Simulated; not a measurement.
# EuSe: spin-wave dispersion

EuSe (space group Fm3̄m, No. 225), with a = 6.191 Å. Magnons computed with PBEsol with a Hubbard term (U − J = 6.0 eV on Eu, a chosen value on which the result depends), from exchange couplings between the atomic moments.

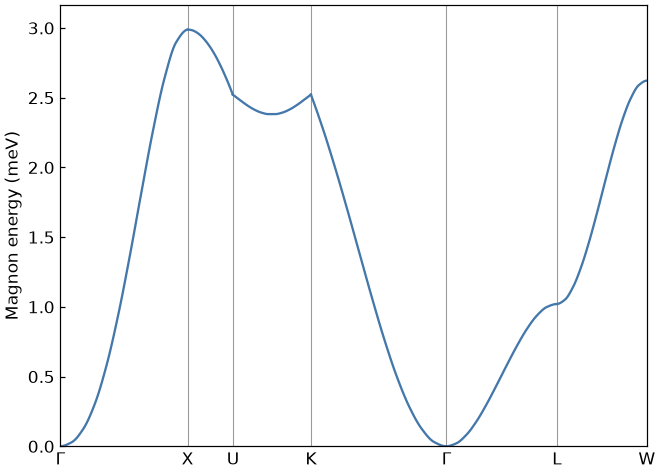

The order computed is ferromagnetic, with moments of 6.90 μB on Eu. Of the magnetic orders that were compared for this material it has the lowest energy; the real crystal may still order differently. The one branch reaches up to 3.0 meV, at X. From Γ towards X the energy starts as the square of the wavevector, as it should in a ferromagnet. The calculation knows no magnetic anisotropy, which would open a small gap at Γ.

Measured cost: 62 s on 4 threads of Intel Xeon Platinum 8488C (Sapphire Rapids), shared host (SCF, exchange couplings and bands, from a saved state, PBEsol+U, spin-polarised, EuSe, 2 atoms, k-mesh 8×8×8, cutoff 420 eV). The earlier runs whose files it reads are not counted.
